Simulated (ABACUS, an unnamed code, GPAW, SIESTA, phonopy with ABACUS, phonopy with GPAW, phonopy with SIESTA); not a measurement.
**TlI (Pm-3m): frozen phonons in the unit cell**

Aim: the zone-centre modes of TlI (Pm-3m) from the forces on displaced atoms, in more than one program.

Program: the unnamed code. Level of theory: DFT LDA, scalar-relativistic, plane waves, PAW (first level). Results are calculated unless marked as measured.

The database entry behind the starting cell differs from later determinations by our own check (0.1 to 0.3 % short, probably kX units), so it need not match the best structure at ambient conditions.

## 1. The structure

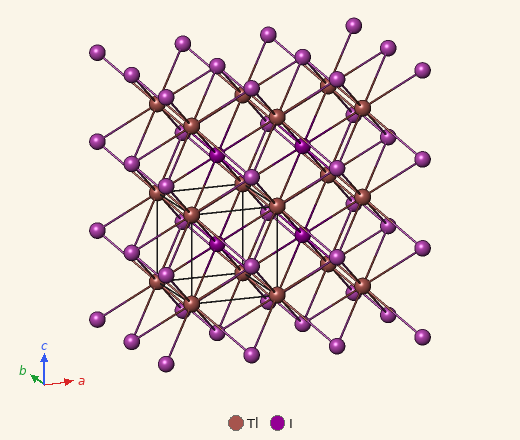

Start, viewed slightly off an axis; thallium brown, iodine purple. 2×1×2 cells are drawn. Some periodic images of atoms are drawn too.

## 2. A probe with smearing

A cheap run with smearing and empty bands tells whether the crystal has a gap, which sets the smearing width and the k meshes later on.

Input file input.yaml:

```yaml
crystal:
  lattice:
    - [4.198, 0.0, 0.0]
    - [0.0, 4.198, 0.0]
    - [0.0, 0.0, 4.198]
  atoms:
    - { symbol: Tl, position: [0.0, 0.0, 0.0] }
    - { symbol: I, position: [0.5, 0.5, 0.5] }
kpoints:
  mp_grid: { grid: [4, 4, 4] }
hamiltonian:
  xc: lda
scf:
  occupations: { method: gaussian, width: 0.1 }
output:
  forces: true
  stress: true
  eigenvalues: true
```

Launch:

```bash
dft run input.yaml --threads 2 --pin off --max-ram 5120MiB --backend cpu --events-out ev --progress --plain --runs-dir out
```

Numbers of over 12 decimals in the logs are rounded to 6 here.

Log:

```text
Engine: dft, x86_64-unknown-linux-gnu
Pseudopotentials: kind: paw
Pseudopotential: Tl, paw, valence charge 13, recommended cutoff 420 eV (normal), Tl.paw
Pseudopotential: I, paw, valence charge 17, recommended cutoff 420 eV (normal), I.paw
Functional definition: SPW92
  exchange = slater_x
  correlation = pw_c
Crystal: 2 atoms, lattice volume = 73.982 Å³
Basis set: ecut = 420 eV, 1419 PW (Γ)
Bands: 19, of which v1, the nominal top of the filled ones, is band 15 counted from 1 (14 counted from 0)
Symmetry: 48 space group operations
Space group: Pm-3m (ITA 221), of the structure as read, at distance tolerance 4.2e-5 Å
k-points: 10 of 64
Non-local potential: Tl, projectors of the file, l = 0: 2, l = 1: 2, l = 2: 2, l = 3: 1
Non-local potential: I, projectors of the file, l = 0: 2, l = 1: 2, l = 2: 2, l = 3: 2
PAW form: soft (Blöchl's): semilocal exchange-correlation on the pseudo side does not see the compensation charge
[...]
E_ewald      = -2836.603149
  E_core_change = 0.639654  (= ΣΔE_core)
  E_smearing   = -0.000000  (= −TS)
  E_closure    = 0.000000  (closes the sum)
  Σ components = -18503.444147   (vs F -18503.444147, Δ=0.00e0)
--- Forces (eV/Å), atoms counted from 1 ---
  atom   1  Tl     0.00000000    -0.00000000     0.00000000
  atom   2  I      0.00000000    -0.00000000     0.00000000
  max |Σ_I F_I| component: 6.11e-29 eV/Å
--- Stress (GPa, compression-positive) ---
       -1.969082       0.000000       0.000000
        0.000000      -1.969082       0.000000
        0.000000       0.000000      -1.969082
  P = ⅓ Tr σ = -1.9691 GPa (-19.691 kbar)
--- Band table (eV; the first three rows and the last of 10) ---
  k-point 0: bands = [... 11 lower, 1.2716, 4.9206, 4.9206, 4.9206, 11.6036, 11.6036, 12.2400, 12.2400]
  k-point 1: bands = [... 11 lower, 0.7364, 5.1123, 5.2072, 5.2072, 9.5424, 11.3489, 11.3489, 11.9605]
  k-point 2: bands = [... 11 lower, 0.1945, 5.5525, 5.5525, 5.8160, 7.6191, 10.4882, 10.4882, 12.5649]
  k-point 9: bands = [... 11 lower, 2.3334, 4.1399, 4.1399, 4.1399, 7.3753, 7.3753, 7.3753, 18.4659]
[key lines of the parts left out:]
SCF converged after 6 iterations
Free energy (F): -18503.444147 eV
Fermi energy:    6.595646 eV
```

It took 0.72 s on 2 threads of Intel Xeon 6975P-C (Granite Rapids), shared host; peak memory 0.38 GiB; 1.2 s of CPU time.

Numbers from this step:

```yaml
pressure: -1.969 GPa
gap_on_the_k_mesh: 1.559 eV
volume_per_atom: 36.99 Å³
```

A gap of 1.6 eV opens on this mesh, so the crystal is taken as an insulator; the start stands at -2.0 GPa.

## 3. Relaxing the cell and atoms

Harmonic phonons need atoms free of forces, and the cell at zero pressure is wanted, so the reference level first brings cell and atoms to rest.

input.yaml, the sections that differ from step 2:

```yaml
kpoints:
  mp_grid: { grid: [6, 6, 6] }
scf:
  occupations: { method: gaussian, width: 0.02 }
relax:
  adjacent_minimum: "off"
  f_tol: 0.005
  max_steps: 80
  cell: { stress_tol: 0.05 }
# crystal, hamiltonian, output: as in step 2
```

Log:

```text
[...]
Crystal: 2 atoms, lattice volume = 73.982 Å³
Basis set: ecut = 420 eV, 1419 PW (Γ)
Bands: 19, of which v1, the nominal top of the filled ones, is band 15 counted from 1 (14 counted from 0)
Symmetry: 48 space group operations
[...]
k-points: 20 of 216
[...]
SCF iter   1: F=—  HF=-18503.471725 eV  |F-HF|=—  |Δ(HF+E_count)|=         —  Δρ=4.16e-3  dr2=1.13e-2  ethr=1.77e-3  ⟨swp⟩=7.4  Hψ=2074  notcnv=0
[...]
SCF iter   6: F=-18503.466033 eV  HF=-18503.466033 eV  |F-HF|=1.55e-8  |Δ(HF+E_count)|=   1.12e-7  Δρ=6.77e-6  dr2=3.12e-8  ethr=3.33e-10  ⟨swp⟩=7.0  Hψ=1793  notcnv=0
SCF 1 converged in 6 iterations: F = -18503.466033 eV  dr2 = 3.12e-8
[...]
relax step   1: F+E_penalty+E_count = -18503.46603311 eV  Δ(F+E_penalty+E_count) = +0.000e0 eV  max|allowed force component| = 2.038e-30 eV/Å  Δτ_max = 0.0000 Å  P = -2.136 GPa  Ω = 73.982 Å³  (6 SCF iters, dr2 threshold 1.00e-7 eV, accepted)
[...]
relax step   2: F+E_penalty+E_count = -18503.50766453 eV  Δ(F+E_penalty+E_count) = -4.163e-2 eV  max|allowed force component| = 4.273e-30 eV/Å  Δτ_max = 0.0000 Å  P = -1.045 GPa  Ω = 69.953 Å³  energy of the carried Pulay correction = +7.547e-4 eV  (5 SCF iters, dr2 threshold 2.00e-7 eV, accepted)
[...]
relax step   4: F+E_penalty+E_count = -18503.51777581 eV  Δ(F+E_penalty+E_count) = -4.226e-4 eV  max|allowed force component| = 1.098e-29 eV/Å  Δτ_max = 0.0000 Å  P = -0.024 GPa  Ω = 67.202 Å³  energy of the carried Pulay correction = +1.313e-3 eV  (4 SCF iters, dr2 threshold 2.00e-7 eV, accepted)
[...]
relax step   5: F+E_penalty+E_count = -18503.51653919 eV  Δ(F+E_penalty+E_count) = +1.237e-3 eV  max|allowed force component| = 1.742e-30 eV/Å  Δτ_max = 0.0000 Å  P = -0.032 GPa  Ω = 67.202 Å³  stress off target by 3.19e-2 GPa  SCF on the basis re-selected at this cell (its energy is not comparable with the rows above)  (6 SCF iters)
basis re-selected at this cell: Δ(F+E_penalty+E_count) = +1.237e-3 eV, ΔP = -0.008 GPa vs the last step (what re-selecting the basis moved, of the pressure what is left beyond the Pulay correction that the steps carried, after the strain that the cell walked since its last selection, with what the two solves' SCF thresholds leave and, on support functions, any second-order correction that the steps lacked; it is no m [...]
SCF converged after 6 iterations
Free energy (F): -18503.516539 eV
[...]
Internal energy: -18503.516539 eV  (E = F + TS)
E sigma→0 (E₀):  -18503.516539 eV
Fermi energy:    7.828376 eV
[...]
--- Stress (GPa, compression-positive) ---
       -0.031888       0.000000       0.000000
        0.000000      -0.031888       0.000000
        0.000000       0.000000      -0.031888
  P = ⅓ Tr σ = -0.0319 GPa (-0.319 kbar)
--- Band table (eV; the first three rows and the last of 20) ---
  k-point 0: bands = [... 11 lower, 2.5712, 5.9620, 5.9620, 5.9620, 12.7350, 12.7350, 13.9878, 13.9878]
  k-point 1: bands = [... 11 lower, 2.1716, 6.0955, 6.1274, 6.1274, 12.0583, 12.8936, 13.4166, 13.4166]
  k-point 2: bands = [... 11 lower, 1.4091, 6.5078, 6.5078, 6.6401, 10.0570, 12.3465, 12.3465, 13.3161]
  k-point 19: bands = [... 11 lower, 3.7182, 5.1049, 5.1049, 5.1049, 8.3803, 8.3803, 8.3803, 20.5315]
--- Relaxed structure (4 steps of the walk, 4 accepted, 1 SCFs on fresh bases) ---
  F+E_penalty+E_count = -18503.51653919 eV   max|allowed force component| = 1.742e-30 eV/Å   (the final SCF, on the basis selected at the relaxed cell)
  cell:  # Å, volume = 67.2020 Å³
    - [4.065626, 0, 0]
    - [0, 4.065626, 0]
    - [0, 0, 4.065626]
  atoms:
    - { symbol: Tl, position: [0, 0, 0] }
    - { symbol: I, position: [0.5, 0.5, 0.5] }
```

Wall time 4.5 s (2 threads); peak memory 0.43 GiB; 8.1 s of CPU time.

Step by step:

```csv
step,energy less that of the first step (eV),largest force component (eV/Å),pressure (GPa),volume (Å³)
1,0.0000,0.0000,-2.14,73.98
2,-0.0416,0.0000,-1.04,69.95
3,-0.0513,0.0000,0.29,66.49
4,-0.0517,0.0000,-0.02,67.20
5*,-0.0505,0.0000,-0.03,67.20
```

Relaxation steps marked * repeat the geometry before them on a plane-wave basis chosen anew for their cell, so energy and pressure can jump there.

The run keeps the 48 symmetry operations that it works with, so distortions that break them were not tested.

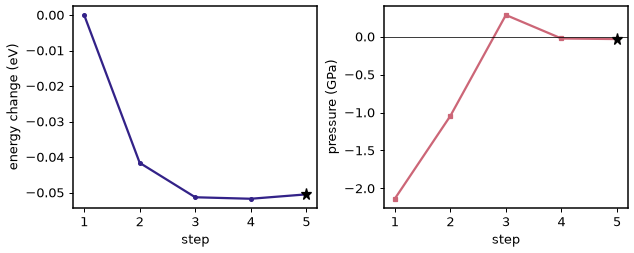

Energy and pressure along the relaxation. Stars mark steps on a basis chosen anew.

```csv
"conventional cell, symmetrised",before,after,change
a (Å),4.198,4.066,-3.2 %
b (Å),4.198,4.066,-3.2 %
c (Å),4.198,4.066,-3.2 %
volume (Å³/atom),36.99,33.60,-9.2 %
```

The relaxed structure:

```xyz
2
Lattice="4.0656 0.0000 0.0000 0.0000 4.0656 0.0000 0.0000 0.0000 4.0656" Properties=species:S:1:pos:R:3 pbc="T T T"
Tl    0.0000    0.0000    0.0000
I     2.0328    2.0328    2.0328
```

Numbers from this step:

| Property | Result |
| --- | --- |
| pressure | -0.03189 GPa |
| gap on the k-mesh | 1.104 eV |
| volume per atom | 33.60 Å³ |

## 4. Relaxation

The search is taken up again from its last cell.

input.yaml, as its differences from that of step 3:

```diff
@@ -2,5 +2,5 @@
   lattice:
-    - [4.198, 0.0, 0.0]
-    - [0.0, 4.198, 0.0]
-    - [0.0, 0.0, 4.198]
+    - [4.0656262054, 0.0, 0.0]
+    - [0.0, 4.0656262054, 0.0]
+    - [0.0, 0.0, 4.0656262054]
   atoms:
```

Log:

```text
[...]
Crystal: 2 atoms, lattice volume = 67.202 Å³
Basis set: ecut = 420 eV, 1357 PW (Γ)
Bands: 19, of which v1, the nominal top of the filled ones, is band 15 counted from 1 (14 counted from 0)
Symmetry: 48 space group operations
[...]
k-points: 20 of 216
[...]
SCF iter   1: F=—  HF=-18503.521811 eV  |F-HF|=—  |Δ(HF+E_count)|=         —  Δρ=4.53e-3  dr2=1.10e-2  ethr=1.77e-3  ⟨swp⟩=7.3  Hψ=2083  notcnv=0
[...]
SCF iter   6: F=-18503.516539 eV  HF=-18503.516539 eV  |F-HF|=3.80e-8  |Δ(HF+E_count)|=   8.70e-8  Δρ=8.25e-6  dr2=3.85e-8  ethr=3.33e-10  ⟨swp⟩=7.0  Hψ=1763  notcnv=0
SCF 1 converged in 6 iterations: F = -18503.516539 eV  dr2 = 3.85e-8
[...]
relax step   1: F+E_penalty+E_count = -18503.51653917 eV  Δ(F+E_penalty+E_count) = +0.000e0 eV  max|allowed force component| = 8.677e-30 eV/Å  Δτ_max = 0.0000 Å  P = -0.032 GPa  Ω = 67.202 Å³  (6 SCF iters, dr2 threshold 1.00e-7 eV, accepted)
[...]
SCF 2 converged in 5 iterations: F = -18503.516539 eV  dr2 = 1.02e-12
relax step   2: F+E_penalty+E_count = -18503.51653919 eV  Δ(F+E_penalty+E_count) = -2.114e-8 eV  max|allowed force component| = 1.488e-28 eV/Å  Δτ_max = 0.0000 Å  P = -0.032 GPa  Ω = 67.202 Å³  stress off target by 3.19e-2 GPa  SCF on the basis re-selected at this cell (its energy is not comparable with the rows above)  (5 SCF iters)
basis re-selected at this cell: Δ(F+E_penalty+E_count) = -2.114e-8 eV, ΔP = +0.000 GPa vs the last step (what re-selecting the basis moved, of the pressure what is left beyond the Pulay correction that the steps carried, after the strain that the cell walked since its last selection, with what the two solves' SCF thresholds leave and, on support functions, any second-order correction that the steps lacked; it is no m [...]
SCF converged after 5 iterations
Free energy (F): -18503.516539 eV
[...]
Internal energy: -18503.516539 eV  (E = F + TS)
E sigma→0 (E₀):  -18503.516539 eV
Fermi energy:    7.828376 eV
[...]
--- Stress (GPa, compression-positive) ---
       -0.031889       0.000000       0.000000
        0.000000      -0.031889       0.000000
        0.000000       0.000000      -0.031889
  P = ⅓ Tr σ = -0.0319 GPa (-0.319 kbar)
--- Band table (eV; the first three rows and the last of 20) ---
  k-point 0: bands = [... 11 lower, 2.5712, 5.9620, 5.9620, 5.9620, 12.7350, 12.7350, 13.9878, 13.9878]
  k-point 1: bands = [... 11 lower, 2.1716, 6.0955, 6.1274, 6.1274, 12.0583, 12.8936, 13.4166, 13.4166]
  k-point 2: bands = [... 11 lower, 1.4091, 6.5078, 6.5078, 6.6401, 10.0570, 12.3465, 12.3465, 13.3161]
  k-point 19: bands = [... 11 lower, 3.7182, 5.1049, 5.1049, 5.1049, 8.3803, 8.3803, 8.3803, 20.5315]
--- Relaxed structure (1 steps of the walk, 1 accepted, 1 SCFs on fresh bases) ---
[...]
cell:  # Å, volume = 67.2020 Å³
    - [4.0656262054, 0.0, 0.0]
    - [0.0, 4.0656262054, 0.0]
    - [0.0, 0.0, 4.0656262054]
  atoms:
    - { symbol: Tl, position: [0.0, 0.0, 0.0] }
    - { symbol: I, position: [0.500000, 0.500000, 0.500000] }
```

The job ended after 1.9 s (2 threads; peak memory 0.43 GiB).

Little changed from the start: no atom moved by 0.005 Å and no cell edge by 0.1 %.

## 5. Tight relaxation

Linear response wants forces and stress near zero, so the relaxation is tightened. Mesh or smearing change with it, which can move the cell a little.

input.yaml, the sections that differ from step 4:

```yaml
scf:
  occupations: { method: fixed }
relax:
  adjacent_minimum: "off"
  f_tol: 0.001
  max_steps: 60
  cell: { stress_tol: 0.01 }
# crystal, kpoints, hamiltonian, output: as in step 4
```

Log:

```text
[...]
Crystal: 2 atoms, lattice volume = 67.202 Å³
Basis set: ecut = 420 eV, 1357 PW (Γ)
Bands: 19, of which v1, the nominal top of the filled ones, is band 15 counted from 1 (14 counted from 0)
Symmetry: 48 space group operations
[...]
k-points: 20 of 216
[...]
SCF iter   1: F=—  HF=-18503.521670 eV  |F-HF|=—  |Δ(HF+E_count)|=         —  Δρ=4.56e-3  dr2=1.10e-2  ethr=1.77e-3  ⟨swp⟩=5.0  Hψ=1689  notcnv=0  defer=35
[...]
SCF iter   6: F=-18503.516539 eV  HF=-18503.516539 eV  |F-HF|=3.72e-8  |Δ(HF+E_count)|=   1.02e-7  Δρ=7.15e-6  dr2=3.51e-8  ethr=3.33e-10  ⟨swp⟩=9.3  Hψ=2215  notcnv=0
SCF 1 converged in 6 iterations: F = -18503.516539 eV  dr2 = 3.51e-8
[...]
relax step   1: F+E_penalty+E_count = -18503.51653917 eV  Δ(F+E_penalty+E_count) = +0.000e0 eV  max|allowed force component| = 3.326e-29 eV/Å  Δτ_max = 0.0000 Å  P = -0.032 GPa  Ω = 67.202 Å³  (6 SCF iters, dr2 threshold 1.00e-7 eV, accepted)
[...]
relax step   2: F+E_penalty+E_count = -18503.51655715 eV  Δ(F+E_penalty+E_count) = -1.798e-5 eV  max|allowed force component| = 8.152e-30 eV/Å  Δτ_max = 0.0000 Å  P = -0.009 GPa  Ω = 67.148 Å³  energy of the carried Pulay correction = +1.101e-5 eV  (4 SCF iters, dr2 threshold 2.56e-9 eV, accepted)
[...]
relax step   3: F+E_penalty+E_count = -18503.51652829 eV  Δ(F+E_penalty+E_count) = +2.886e-5 eV  max|allowed force component| = 3.418e-30 eV/Å  Δτ_max = 0.0000 Å  P = -0.009 GPa  Ω = 67.148 Å³  stress off target by 9.36e-3 GPa  SCF on the basis re-selected at this cell (its energy is not comparable with the rows above)  (5 SCF iters)
[...]
SCF converged after 5 iterations
Free energy (F): -18503.516528 eV
[...]
Internal energy: -18503.516528 eV  (E = F + TS)
E sigma→0 (E₀):  -18503.516528 eV
Fermi energy:    7.288292 eV
[...]
--- Stress (GPa, compression-positive) ---
       -0.009358      -0.000000      -0.000000
       -0.000000      -0.009358      -0.000000
       -0.000000      -0.000000      -0.009358
  P = ⅓ Tr σ = -0.0094 GPa (-0.094 kbar)
--- Band table (eV; the first three rows and the last of 20) ---
  k-point 0: bands = [... 11 lower, 2.5827, 5.9713, 5.9713, 5.9713, 12.7450, 12.7450, 14.0032, 14.0032]
  k-point 1: bands = [... 11 lower, 2.1818, 6.1056, 6.1370, 6.1370, 12.0718, 12.9035, 13.4309, 13.4309]
  k-point 2: bands = [... 11 lower, 1.4172, 6.5180, 6.5180, 6.6516, 10.0696, 12.3589, 12.3589, 13.3259]
  k-point 19: bands = [... 11 lower, 3.7302, 5.1137, 5.1137, 5.1137, 8.3890, 8.3890, 8.3890, 20.5496]
--- Relaxed structure (2 steps of the walk, 2 accepted, 1 SCFs on fresh bases) ---
[...]
cell:  # Å, volume = 67.1479 Å³
    - [4.064535, 0, 0.0]
    - [0, 4.064535, 0]
    - [0.0, 0, 4.064535]
  atoms:
    - { symbol: Tl, position: [0, 0, 0] }
    - { symbol: I, position: [0.5, 0.5, 0.5] }
```

Wall time 2.8 s (2 threads); peak memory 0.42 GiB; 4.9 s of CPU time.

Little changed from the start: no atom moved by 0.005 Å and no cell edge by 0.1 %.

Worked out from the results:

- pressure: -0.009358 GPa
- gap on the k-mesh: 1.101 eV
- volume per atom: 33.57 Å³

The pressure is down to 0.009 GPa, small enough for phonons.

(Continued in part 2 of 2.)

[Host names and launcher messages were left out of these logs when they were recorded.]

[Logs are printed without paths, hosts, clocks, repeated set-up lines and the standing remarks that a program may print on its own settings, such as how far it seeks lower states.]

[Hosts, paths, dates, database ids (printed as entryN), source tags and the programs' standing remarks are cut or masked in the printed files.]
